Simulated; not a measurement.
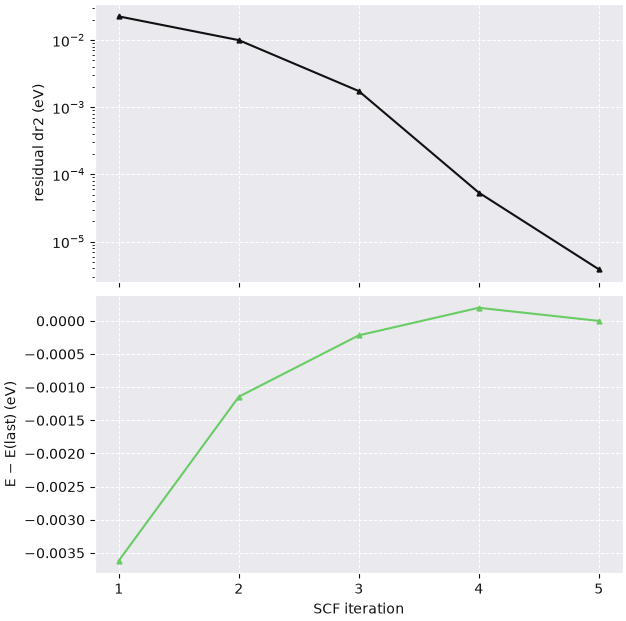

The plot shows the SCF iterations of a calculation: density residual dr2, Harris–Foulkes energy less its last value. The starting density is a sum of atomic densities corrected by a trained network.

Zr2AlN (8 atoms in the cell), run with an electronic-structure code.

```
crystal:
  lattice:
    - [3.2839166951, 0.0, 0.0]
    - [-1.6419583476, 2.8439552819, 0.0]
    - [0.0, 0.0, 14.5653945582]
  atoms:
    - { symbol: Zr, position: [0.6666666667, 0.3333333333, 0.5875506528] }
    - { symbol: Zr, position: [0.3333333333, 0.6666666667, 0.0875506528] }
    - { symbol: Zr, position: [0.3333333333, 0.6666666667, 0.4124493472] }
    - { symbol: Zr, position: [0.6666666667, 0.3333333333, 0.9124493472] }
    - { symbol: Al, position: [0.6666666667, 0.3333333333, 0.25] }
    - { symbol: Al, position: [0.3333333333, 0.6666666667, 0.75] }
    - { symbol: "N", position: [0.0, 0.0, 0.5] }
    - { symbol: "N", position: [0.0, 0.0, 0.0] }
  symmetry: { detect: false }
basis:
  ecutwfc: "58.8 Ry"
kpoints:
  mp_grid: { grid: [12, 12, 4] }
hamiltonian:
  xc: pbe
scf:
  occupations: { method: gaussian, width: 0.1 }
output:
  forces: true
  eigenvalues: true
  stress: true
```

Run as:
```bash
dft run input.yaml --threads 1 --pin off --max-ram 2560MiB --backend cpu --events-out ev --progress --plain --runs-dir out
```

Did the calculation converge?

It was still iterating, at step 5, when the time limit ended it. The residual is still falling at the last step (down to 4 × 10⁻⁶).
